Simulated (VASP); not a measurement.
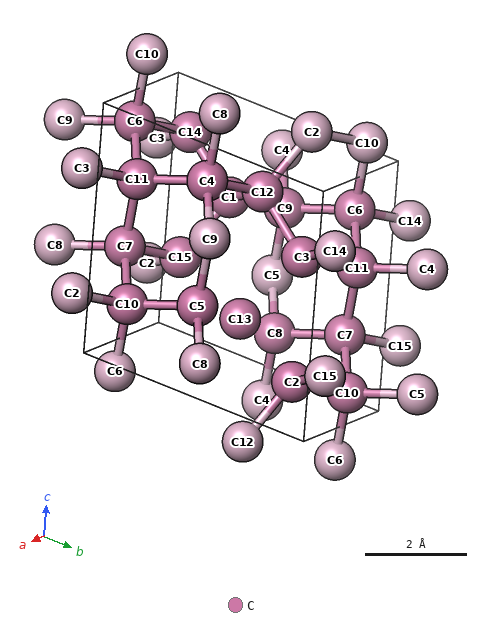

The input geometry (ball-and-stick view of the cell of the calculation, seen slightly off an axis; neighbours outside the cell are drawn fainter; atoms are numbered from 1 in the order of the input). An atom can appear more than once, as a periodic image.

# Single-point calculation of C (part 1 of 2)

- system: C (defect cell, 15 atoms in the cell)
- method: Kohn-Sham DFT of a periodic cell, PBE, VASP PAW PBE potentials, recommended, no spin polarisation (VASP 6.6.1)

The structure derives from an entry of the Crystallography Open Database. It belongs to a series of runs on one base structure; here: C vacancy; atom 13 moved 0.375 of the way to it and +0.000 A across, host rigid.

INCAR
```
PREC = Accurate ; ENCUT = 520
EDIFF = 1E-6 ; ISMEAR = 0
SIGMA = 0.05 ; LREAL = Auto
LASPH = T ; NELM = 100
ALGO = Fast ; ISIF = 2
LWAVE = F ; LCHARG = F
GGA = PE ; NBANDS = 43
```

KPOINTS
```
regular mesh
0
Gamma
  6 6 6
```

POSCAR
```
C
1.0
   -1.2557909805     -2.1750937819     -4.1803236990
   -1.2557909805     -2.1750937819      4.1803236990
   -2.5115819609      4.3501875638      0.0000000000
C
15
Direct
    0.3019679266      0.3646987400      0.6666666667
    0.8019679266      0.8646987400      0.1666666667
    0.8019679266      0.8646987400      0.6666666667
    0.8853012600      0.4480320734      0.8333333333
    0.8853012600      0.4480320734      0.3333333333
    0.3853012600      0.9480320734      0.8333333333
    0.3853012600      0.9480320734      0.3333333333
    0.1146987400      0.5519679266      0.1666666667
    0.1146987400      0.5519679266      0.6666666667
    0.6146987400      0.0519679266      0.1666666667
    0.6146987400      0.0519679266      0.6666666667
    0.6980320734      0.6353012600      0.8333333333
    0.5495080183      0.5338253150      0.2708333333
    0.1980320734      0.1353012600      0.8333333333
    0.1980320734      0.1353012600      0.3333333333
```

Run on 1 thread of Intel Xeon @ 2.90GHz (Ice Lake), 360 GiB of memory available, shared host.

Run as:
```bash
cat potpaw_PBE.64/C/POTCAR > POTCAR
mpirun -np 1 vasp_std > vasp.out
```

OSZICAR
```
N       E                     dE             d eps       ncg     rms          rms(c)
DAV:   1     0.166308601748E+03    0.16631E+03   -0.31845E+04  9632   0.136E+03
DAV:   2    -0.117352198594E+03   -0.28366E+03   -0.27028E+03 11953   0.260E+02
DAV:   3    -0.130913921492E+03   -0.13562E+02   -0.13424E+02 12480   0.529E+01
DAV:   4    -0.131110417997E+03   -0.19650E+00   -0.19591E+00 12720   0.667E+00
DAV:   5    -0.131114087058E+03   -0.36691E-02   -0.36663E-02 12488   0.897E-01    0.140E+01
RMM:   6    -0.127889435086E+03    0.32247E+01   -0.30412E+00 10453   0.678E+00    0.809E+00
RMM:   7    -0.127074607616E+03    0.81483E+00   -0.20298E+00 10911   0.630E+00    0.309E+00
RMM:   8    -0.127059241596E+03    0.15366E-01   -0.28520E-01 11674   0.265E+00    0.132E+00
RMM:   9    -0.127061358681E+03   -0.21171E-02   -0.32747E-02 11470   0.854E-01    0.289E-01
RMM:  10    -0.127061819837E+03   -0.46116E-03   -0.79916E-03 12432   0.341E-01    0.127E-01
RMM:  11    -0.127061879500E+03   -0.59663E-04   -0.12653E-03 11679   0.158E-01    0.339E-02
RMM:  12    -0.127061886516E+03   -0.70158E-05   -0.36033E-04 12365   0.753E-02    0.158E-02
RMM:  13    -0.127061897820E+03   -0.11304E-04   -0.67076E-05 11970   0.354E-02    0.638E-03
RMM:  14    -0.127061899744E+03   -0.19235E-05   -0.21290E-05 12096   0.190E-02    0.314E-03
RMM:  15    -0.127061900215E+03   -0.47161E-06   -0.49562E-06 10240   0.928E-03
   1 F= -.12706190E+03 E0= -.12706132E+03  d E =-.116680E-02
```

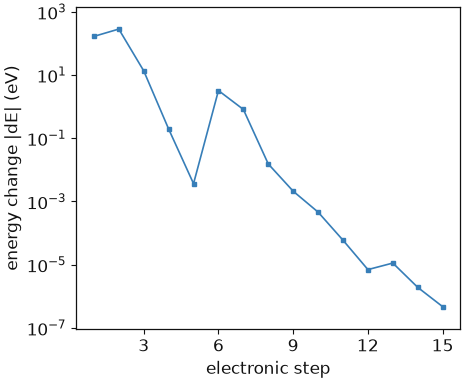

Convergence of the self-consistent field: energy change |dE| against the electronic step. It takes 15 electronic steps. The density is held fixed in the first few steps, and dE rises again when its update begins.

Parts of OUTCAR
```
PREC = Accurate
   ENCUT = 520
   EDIFF = 1E-6
   ISMEAR = 0
   LREAL = Auto
   LASPH = T
   NELM = 100
   ISIF = 2
   GGA = PE

 ion  position               nearest neighbor table
   1  0.302  0.365  0.667-  14 1.54  15 1.54  12 1.54   9 1.57
   2  0.802  0.865  0.167-  12 1.54  15 1.54  10 1.57  13 1.82
   3  0.802  0.865  0.667-  12 1.54  14 1.54  11 1.57  13 1.82
   4  0.885  0.448  0.833-   9 1.54   8 1.54  11 1.54  12 1.57
   5  0.885  0.448  0.333-   8 1.54   9 1.54  10 1.54  13 1.84
   6  0.385  0.948  0.833-  11 1.54  10 1.54   9 1.54  14 1.57
   7  0.385  0.948  0.333-  10 1.54  11 1.54   8 1.54  15 1.57
   8  0.115  0.552  0.167-   5 1.54   4 1.54   7 1.54
   9  0.115  0.552  0.667-   4 1.54   5 1.54   6 1.54   1 1.57
  10  0.615  0.052  0.167-   7 1.54   6 1.54   5 1.54   2 1.57
  11  0.615  0.052  0.667-   6 1.54   7 1.54   4 1.54   3 1.57
  12  0.698  0.635  0.833-   3 1.54   2 1.54   1 1.54   4 1.57
  13  0.550  0.534  0.271-   2 1.82   3 1.82   5 1.84  15 2.07  14 2.07
  14  0.198  0.135  0.833-   1 1.54   3 1.54   6 1.57  13 2.07
  15  0.198  0.135  0.333-   1 1.54   2 1.54   7 1.57  13 2.07

  LATTYP: Found a face centered orthorhombic cell.
 ALAT       =     5.0231639220
 B/A-ratio  =     1.6644185871
 C/A-ratio  =     1.7320508075

  Lattice vectors:

 A1 = (  -3.7673729414,   2.1750937819,   4.1803236990)
 A2 = (  -5.0231639219,  -0.0000000000,   0.0000000000)
 A3 = (  -1.2557909805,  -2.1750937819,   4.1803236990)

Analysis of symmetry for initial positions (statically):
=====================================================================
 Subroutine PRICEL returns:
 Original cell was already a primitive cell.

 Routine SETGRP: Setting up the symmetry group for a
 face centered orthorhombic supercell.

 Subroutine GETGRP returns: Found  1 space group operations
 (whereof  1 operations were pure point group operations)
 out of a pool of  8 trial point group operations.

The static configuration has the point symmetry C_1 .

Analysis of symmetry for dynamics (positions and initial velocities):
=====================================================================
 Subroutine PRICEL returns:
 Original cell was already a primitive cell.

 Routine SETGRP: Setting up the symmetry group for a
 face centered orthorhombic supercell.

 Subroutine GETGRP returns: Found  1 space group operations
 (whereof  1 operations were pure point group operations)
 out of a pool of  8 trial point group operations.

The dynamic configuration has the point symmetry C_1 .

 Subroutine INISYM returns: Found  1 space group operations
 (whereof  1 operations are pure point group operations),
 and found     1 'primitive' translations

----------------------------------------------------------------------------------------

                                     Primitive cell

  volume of cell :      91.3472

  direct lattice vectors                    reciprocal lattice vectors
    -1.255790981 -2.175093782 -4.180323699    -0.199077716 -0.114937573 -0.119607962
    -1.255790981 -2.175093782  4.180323699    -0.199077716 -0.114937573  0.119607962
    -2.511581961  4.350187564  0.000000000    -0.199077716  0.114937573  0.000000000

  length of vectors
     4.876797123  4.876797123  5.023163922     0.259130560  0.259130560  0.229875146

  position of ions in fractional coordinates (direct lattice)
     0.301967927  0.364698740  0.666666667
     0.801967927  0.864698740  0.166666667
     0.801967927  0.864698740  0.666666667
     0.885301260  0.448032073  0.833333333
     0.885301260  0.448032073  0.333333333
     0.385301260  0.948032073  0.833333333
     0.385301260  0.948032073  0.333333333
     0.114698740  0.551967927  0.166666667
     0.114698740  0.551967927  0.666666667
     0.614698740  0.051967927  0.166666667
     0.614698740  0.051967927  0.666666667
     0.698032073  0.635301260  0.833333333
     0.549508018  0.533825315  0.270833333
     0.198032073  0.135301260  0.833333333
     0.198032073  0.135301260  0.333333333

  ion indices of the primitive-cell ions
   primitive index   ion index
                 1           1
                 2           2
                 3           3
                 4           4
                 5           5
                 6           6
                 7           7
                 8           8
                 9           9
                10          10
                11          11
                12          12
                13          13
                14          14
                15          15

----------------------------------------------------------------------------------------

 KPOINTS: regular mesh

Automatic generation of k-mesh.
 Grid dimensions read from file:
 generate k-points for:    6    6    6

 Generating k-lattice:

  Cartesian coordinates                     Fractional coordinates (reciprocal lattice)
    -0.033179619 -0.019156262 -0.019934660     0.166666667  0.000000000  0.000000000
    -0.033179619 -0.019156262  0.019934660     0.000000000  0.166666667  0.000000000
    -0.033179619  0.019156262  0.000000000     0.000000000  0.000000000  0.166666667

  Length of vectors
     0.043188427  0.043188427  0.038312524

  Shift w.r.t. Gamma in fractional coordinates (k-lattice)
     0.000000000  0.000000000  0.000000000

 Subroutine IBZKPT returns following result:
 ===========================================

 Found    112 irreducible k-points:

 Following reciprocal coordinates:
            Coordinates               Weight
  0.000000  0.000000  0.000000      1.000000
  0.166667 -0.000000  0.000000      2.000000
  0.000000  0.166667 -0.166667      2.000000
  0.000000 -0.166667  0.000000      2.000000
 -0.166667  0.000000  0.166667      2.000000
  0.333333  0.000000  0.000000      2.000000
  0.000000  0.333333 -0.333333      2.000000
  0.000000 -0.333333  0.000000      2.000000
 -0.333333  0.000000  0.333333      2.000000
  0.500000 -0.000000 -0.000000      1.000000
 -0.000000  0.500000  0.500000      1.000000
 -0.000000  0.500000 -0.000000      1.000000
  0.500000 -0.000000  0.500000      1.000000
  0.166667  0.166667  0.000000      2.000000
  0.166667  0.166667 -0.333333      2.000000
  0.333333  0.166667 -0.000000      2.000000
  0.166667  0.333333  0.500000      2.000000
 -0.166667 -0.333333  0.000000      2.000000
 -0.333333 -0.166667  0.500000      2.000000
  0.500000  0.166667 -0.000000      2.000000
  0.166667  0.500000  0.333333      2.000000
 -0.166667  0.500000  0.000000      2.000000
  0.500000 -0.166667 -0.333333      2.000000
 -0.333333  0.166667  0.000000      2.000000
 [... further k-points ...]
   k-points           NKPTS =    112   k-points in BZ     NKDIM =    112   number of bands    NBANDS=     43
   number of dos      NEDOS =    301   number of ions     NIONS =     15
   total plane-waves  NPLWV =  51840
   dimension x,y,z NGX =    36 NGY =   36 NGZ =   40
   dimension x,y,z NGXF=    72 NGYF=   72 NGZF=   80
   ions per type =              15
   NGX,Y,Z   is equivalent  to a cutoff of  12.27, 12.27, 13.24 a.u.
   NGXF,Y,Z  is equivalent  to a cutoff of  24.54, 24.54, 26.48 a.u.
 SYSTEM =  unknown system
   PREC   = accura    normal or accurate (medium, high low for compatibility)
   ISTART =      0    job   : 0-new  1-cont  2-samecut
   ICHARG =      2    charge: 1-file 2-atom 10-const
   ISPIN  =      1    spin polarized calculation?
   LNONCOLLINEAR =      F non collinear calculations
   LSORBIT =      F    spin-orbit coupling
   LASPH  =      T    aspherical Exc in radial PAW
   ENCUT  =  520.0 eV  38.22 Ry    6.18 a.u.   9.07  9.07  9.34*2*pi/ulx,y,z
   NELM   =    100;   NELMIN=  2; NELMDL= -5     # of ELM steps
   EDIFF  = 0.1E-05   stopping-criterion for ELM
   LREAL  =      T    real-space projection
   EDIFFG = 0.1E-04   stopping-criterion for IOM
   NSW    =      0    number of steps for IOM
   IBRION =     -1    ionic relax: 0-MD 1-quasi-New 2-CG
   NFREE  =      0    steps in history (QN), initial steepest desc. (CG)
   ISIF   =      2    stress and relaxation
   ISYM   =      2    0-nonsym 1-usesym 2-fastsym
   POTIM  = 0.5000    time-step for ionic-motion
   TEBEG  =    0.0;   TEEND  =   0.0 temperature during run
   PSTRESS=    0.0 pullay stress
   NELECT =      60.0000    total number of electrons
   NUPDOWN=      -1.0000    fix difference up-down
   EMIN   =  10.00;   EMAX   =-10.00  energy-range for DOS
   EFERMI =   0.00;   METHOD = LEGACY
   ISMEAR =     0;   SIGMA  =   0.05  broadening in eV -4-tet -1-fermi 0-gaus
   EFERMI_NEDOS =   21; number of points for ismear=-14 and -15
   IALGO  =     68    algorithm
   IMIX   =      4    mixing-type and parameters
     AMIX     =   0.40;   BMIX     =  1.00
     AMIX_MAG =   1.60;   BMIX_MAG =  1.00
  volume/ion in A,a.u.               =       6.09        41.10
  Fermi-wavevector in a.u.,A,eV,Ry     =   1.423072  2.689216 27.553614  2.025134
  Thomas-Fermi vector in A             =   2.543708
   LORBIT       =      0    0 simple, 1 ext, 2 COOP (PROOUT), +10 PAW based schemes
   GGA     = PE    functional components
   LHFCALC =     F    Hartree Fock is set to
   AEXX    =    0.0000 exact exchange contribution
   IVDW    =     0    specifies the selected vdW correction
   LEPSILON=     F    determine dielectric tensor
   LRPA    =     F    only Hartree local field effects (RPA)
 non-spin polarized calculation
 RMM-DIIS sequential band-by-band and
 Gauss-broadening in eV      SIGMA  =   0.05
  energy-cutoff  :      520.00
  volume of cell :       91.35
 maximum number of plane-waves:      2482
   NGX = 19   NGY = 19   NGZ = 19

 number of electron      60.0000000 magnetization

 Free energy of the ion-electron system (eV)
  ---------------------------------------------------
  ext. energy  EPLUGINS =         0.00000000
  ---------------------------------------------------
  free energy    TOTEN  =      -127.06190022 eV

  energy without entropy =     -127.06073342  energy(sigma->0) =     -127.06131682

 E-fermi :   9.0266     XC(G=0): -12.9630     alpha+bet :-16.4575

 val. band max:        9.0255455909   @ k =  -0.3333  -0.1667  -0.3333
 cond. band min:       9.0659561631   @ k =   0.1667   0.1667  -0.3333
 fundamental gap:      0.0404105722
 Fermi energy:         9.0265836625
```

Run time: the PBE single point behind this (15 atoms in its input) took 19 min (wall time) on one MPI rank of Intel Xeon Platinum 8375C (Ice Lake). The machine was shared with other jobs, which can slow a run.
